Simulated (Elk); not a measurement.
# BaFeO3: moments or none, part 3 of 3

Aim: find out whether BaFeO3 carries moments when they start parallel, and what they gain.

Elk 11.2.3 (patched build); PBE with U = 5.40 eV, J = 0.90 eV on Fe d; all-electron APW+lo, Dirac cores, scalar-relativistic bands.

So far. Step 3 (Start 2: no spin polarisation): It lies 2925 meV a seeded atom over the first start. Step 4 (A faulty input): Taking so much of each cycle's output makes the cycles overshoot; a small step or a mixer with history is the cure.

The database entry behind the starting cell differs from later determinations by our own check (an axis about 1.3 % long against later determinations), so it need not match the best structure at ambient conditions.

### Step 6. Orbital moments

Level of this step: PBE with U = 5.40 eV, J = 0.90 eV on Fe d; all-electron APW+lo, Dirac cores, scalar-relativistic bands with second-variational spin-orbit coupling (Elk).

Orbital moments arise only with spin–orbit coupling, and measured moments hold them.

The run goes on from the saved lowest state, with the moments along the z axis of the cell.

elk.in

```
tasks
  1
  15

xctype
  20

reducebf
  0.6

epsengy
  1e-05

maxscl
  100

rgkmax
  7.0

nempty
  12

swidth
  0.003

lmaxi
  3

spinpol
  .true.

spinorb
  .true.

cmagz
  .true.

sppath
  './'

avec
  7.59669902100 0.00000000000 0.00000000000
  0.00000000000 7.59669902100 0.00000000000
  0.00000000000 0.00000000000 7.59669902100

atoms
  3
  'Ba.in'
  1
  0.0000000000 0.0000000000 0.0000000000   0.000000 0.000000 0.000000
  'Fe.in'
  1
  0.5000000000 0.5000000000 0.5000000000   0.000000 0.000000 -0.000300
  'O.in'
  3
  0.5000000000 0.5000000000 0.0000000000   0.000000 0.000000 0.000000
  0.0000000000 0.5000000000 0.5000000000   0.000000 0.000000 0.000000
  0.5000000000 0.0000000000 0.5000000000   0.000000 0.000000 0.000000

ngridk
  6 6 6

dft+u
  1 1
  2 2 0.198446 0.033074
```

Command:

```
> OMP_NUM_THREADS=4 elk
```

Numbers of over 12 decimals in the logs are rounded to 6 here.

Log:

```text
Warning(gndstate): forces or DFT+U at lmaxo under 8 : 6
  [figures from our tests cut]: type lmaxo 8 and lmaxapw 10
Warning(chksvso): spin-orbit splittings by the second variation are low [figures from our tests cut]: local-orbitals by j (lorbdm 7 and 8, zora) mend levels alone

--- INFO.OUT ---
┌─────────────────────────┐
│ Elk code version 11.2.3 │
└─────────────────────────┘

All units are atomic (Hartree, Bohr, etc.)

┌──────────────────────────────────────────┐
│ Ground-state run resuming from STATE.OUT │
└──────────────────────────────────────────┘

Lattice vectors :
   7.596699021       0.000000000       0.000000000
   0.000000000       7.596699021       0.000000000
   0.000000000       0.000000000       7.596699021

Species : 1 (Ba)
 parameters loaded from : Ba.in
 name : barium
 nuclear charge    :   -56.00000000
 electronic charge :    56.00000000
 atomic mass :    250331.8071
 muffin-tin radius :    2.800000000
 number of radial points in muffin-tin :   1393
 inner part over the whole radius :   0.9950032293E-02
 number on inner part of muffin-tin    :    996
 approximate nuclear radius :   0.9171481901E-04
 number of mesh points to nuclear radius :    504
 atomic positions (lattice), magnetic fields (Cartesian) :
  1 :   0.00000000  0.00000000  0.00000000    0.00000000  0.00000000  0.00000000

Species : 2 (Fe)
 parameters loaded from : Fe.in
 name : iron
 nuclear charge    :   -26.00000000
 electronic charge :    26.00000000
 atomic mass :    101799.2075
 muffin-tin radius :    2.141914006
 number of radial points in muffin-tin :    993
 inner part over the whole radius :   0.9919286542E-02
 number on inner part of muffin-tin    :    698
 approximate nuclear radius :   0.7160107270E-04
 number of mesh points to nuclear radius :    334
 atomic positions (lattice), magnetic fields (Cartesian) :
  1 :   0.50000000  0.50000000  0.50000000    0.00000000  0.00000000  0.00000000

Species : 3 (O)
 parameters loaded from : O.in
 name : oxygen
 nuclear charge    :   -8.000000000
 electronic charge :    8.000000000
 atomic mass :    29165.12205
 muffin-tin radius :    1.606435505
 number of radial points in muffin-tin :    593
 inner part over the whole radius :   0.9821042156E-02
 number on inner part of muffin-tin    :    406
 approximate nuclear radius :   0.5115538663E-04
 number of mesh points to nuclear radius :    174
 atomic positions (lattice), magnetic fields (Cartesian) :
  1 :   0.50000000  0.50000000  0.00000000    0.00000000  0.00000000  0.00000000
  2 :   0.00000000  0.50000000  0.50000000    0.00000000  0.00000000  0.00000000
  3 :   0.50000000  0.00000000  0.50000000    0.00000000  0.00000000  0.00000000

Total number of atoms per unit cell :    5
Total muffin-tin volume :    185.2095994
 ratio of muffin-tin to unit cell volume :   0.4224630518

Spin treatment :
 spin-polarised
 spin-orbit coupling
 global magnetic field (Cartesian) :    0.000000000       0.000000000       0.000000000
 collinear magnetisation in z-direction

Number of Bravais lattice symmetries :   48
Number of crystal symmetries         :    8
Crystal has inversion symmetry
Real symmetric eigensolver will be used

k-point grid :      6     6     6
k-point offset :    0.000000000       0.000000000       0.000000000
k-point set is reduced with full crystal symmetry group
Total number of k-points :       44

Muffin-tin radius times maximum |G+k| :    7.000000000
 using average radius
Maximum |G+k| for APW functions       :    3.585617181
Maximum (1/2)|G+k|²                   :    6.428325284
Maximum |G| for potential and density :    12.00000000
Constant for pseudocharge density :    8
 order of it for each species :   15  15  15
 order of it for pair densities of each species (exact exchange by exxq0 0: 15) :   15  12   5
Radial integration step length :    1

G-vector grid sizes :     30    30    30
Number of G-vectors :    12893

Maximum angular momentum used for
 APW functions            :    8
 outer part of muffin-tin :    6
 inner part of muffin-tin :    3

Number of empty states         :     60
Total number of valence states :    176
Total number of core states    :     52

Third-order local-orbitals added for an l without core states : T
Total number of local-orbitals :     65

Exchange-correlation functional :     20     0     0
 Perdew-Burke-Ernzerhof, Phys. Rev. Lett. 77, 3865 (1996)
 gradient requirement :    1
 generalised gradient approximation (GGA)

DFT+U calculation
 fully localised limit (FLL)
 see Phys. Rev. B 52, R5467 (1995)
 species : 2 (Fe), l = 2, U =   0.19844600, J =   0.03307400

Smearing type :    3
 Fermi-Dirac
Smearing width :   0.3000000000E-02
Effective electronic temperature (K) :    947.3250744

Mixing type :    3
 Broyden mixing, J. Phys. A: Math. Gen. 17, L317 (1984)

Potential read in from STATE.OUT

┌──────────────────────────────┐
│ Self-consistent loop started │
└──────────────────────────────┘

[... earlier loops left out ...]

┌──────────────────┐
│ Loop number : 17 │
└──────────────────┘

Energies :
 Fermi                       :     0.235934
 sum of occupied eigenvalues :     -5854.0468724204
 electron kinetic            :      10203.350036076
 core electron kinetic       :      9748.0273360623
 Coulomb                     :     -19561.724914360
 Coulomb potential           :     -15692.712435086
 nuclear-nuclear             :     -1027.0915150280
 electron-nuclear            :     -21397.037078995
 Hartree                     :      2862.4036796630
 Madelung                    :     -11715.368696817
 xc potential                :     -364.35763000324
 xc effective B-field        :    -0.326844
 external B-field            :      0.000000
 exchange                    :     -274.88512536480
 correlation                 :     -5.072294
 DFT+U                       :     0.371526
 electron entropic           :    -0.17163031904029E-02
 total energy                :     -9637.9624882973
 (external B-field energy excluded from total)

Density of states at Fermi energy :    57.46215362
 (states/Hartree/unit cell)

Estimated indirect band gap :   0.2310440634E-02
 from k-point 15 to k-point 8
Estimated direct band gap   :   0.8168421248E-02
 at k-point 44

Charges :
 core                        :    52.00000000
 valence                     :    54.00000000
 interstitial                :    6.836416805
 muffin-tins (core leakage)
  species : 1 (Ba)
   atom 1                    :    53.76832377     (  0.5078936759E-05)
  species : 2 (Fe)
   atom 1                    :    24.05480773     ( -0.2192830806E-06)
  species : 3 (O)
   atom 1                    :    7.113437078     ( -0.1693331586E-06)
   atom 2                    :    7.113507309     ( -0.1693347933E-06)
   atom 3                    :    7.113507309     ( -0.1693347933E-06)
 total in muffin-tins        :    99.16358319
 total calculated charge     :    105.9996238
 total charge                :    106.0000000
 error                       :   0.3761610488E-03

Moments :
 interstitial                :   0.1185755885
 muffin-tins
  species : 1 (Ba)
   atom 1                    :   0.6917092133E-02
  species : 2 (Fe)
   atom 1                    :    3.901034945
  species : 3 (O)
   atom 1                    :   0.6417471273E-01
   atom 2                    :   0.6497654271E-01
   atom 3                    :   0.6497654271E-01
 total in muffin-tins        :    4.102079835
 total moment                :    4.220655424

┌──────────────────────────────┐
│ Self-consistent loop stopped │
└──────────────────────────────┘

Warning : forces or DFT+U at lmaxo under 8 : 6

Wrote STATE.OUT
```

Wall time 5.8 min (4 threads of Arm Neoverse V2, shared host); peak memory 0.53 GiB; 22 min of CPU time.

Spin moment in the muffin-tin sphere by atom:

```tsv
atom	spin moment in the muffin-tin sphere (μB)
Ba1	0.01
Fe2	3.90
O3	0.06
O4	0.06
O5	0.06
```

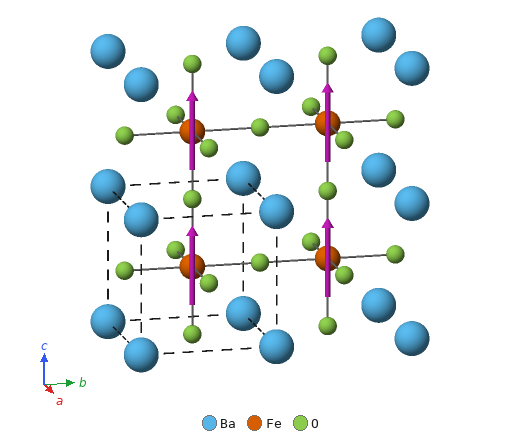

Spin moment in the muffin-tin sphere as arrows, the longest 3.90 μB. Up and down stand for the sign. Arrows give size and sign along the axis of quantisation, drawn up and down the page. 1×2×2 cells are drawn. Some periodic images of atoms are drawn too.

Read from the output:

```yaml
density_of_states_at_the_fermi_level: 2.112 states/eV/cell
moment_between_the_spheres: 0.1186 μB
magnetization: 4.221 μB
final_state: ferromagnetic
```

Orbital moment <L> in the sphere by atom:

```tsv
atom	x (μB)	y (μB)	z (μB)	size
Ba1	0.0000	0.0000	0.0002	0.0002
Fe2	0.0000	0.0000	0.0174	0.0174
O3	0.0000	0.0000	-0.0023	0.0023
O4	0.0000	0.0000	0.0011	0.0011
O5	0.0000	0.0000	0.0011	0.0011
```

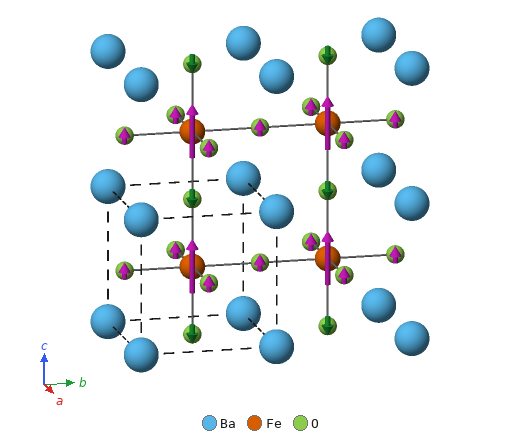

Orbital moment <L> in the sphere as arrows, the longest 0.0174 μB. Each arrow also spans its atom, so small moments look longer than they are. The two directions have two colours. 1×2×2 cells are drawn. Some periodic images of atoms are drawn too.

### Step 7. Results

```yaml
lower_run: with moments
largest_site_moment: 3.90 μB
run_without_spin_seeds_over_the_lowest: 2925 meV a seeded atom
with_spin_orbit_coupling_largest_spin_moment_and_its_orbital_moment: 3.90 and 0.0174 μB
```

**Reading.** The crystal holds moments, up to 3.90 μB, and gains 2925 meV a seeded atom by them. Under a U a spinless open shell is left with part-filled orbitals, which the U penalises, so its energy is no clean measure of what the moments gain. The orbital moment is almost quenched. No antiferromagnetic order was tried, so the session says nothing on how the moments order. The net moment is no whole number, as in a metal, where a U can create or inflate moments that the crystal lacks. With a GGA and lmaxo under 10 this build's totals carry angular errors that reach some ten meV an atom in oxides, so smaller differences are in doubt.

[Logs and program files are shortened in this print: banners, set-up blocks, solver, clock and traceback lines can be left out without a mark of their own.]

[Logs are printed without paths, hosts, clocks, repeated set-up lines and the standing remarks that a program may print on its own settings, such as how far it seeks lower states.]

[Hosts, paths, dates, database ids (printed as entryN), source tags and the programs' standing remarks are cut or masked in the printed files.]

[Where a cell is said to come from a database of computed structures, the database is the Materials Project.]
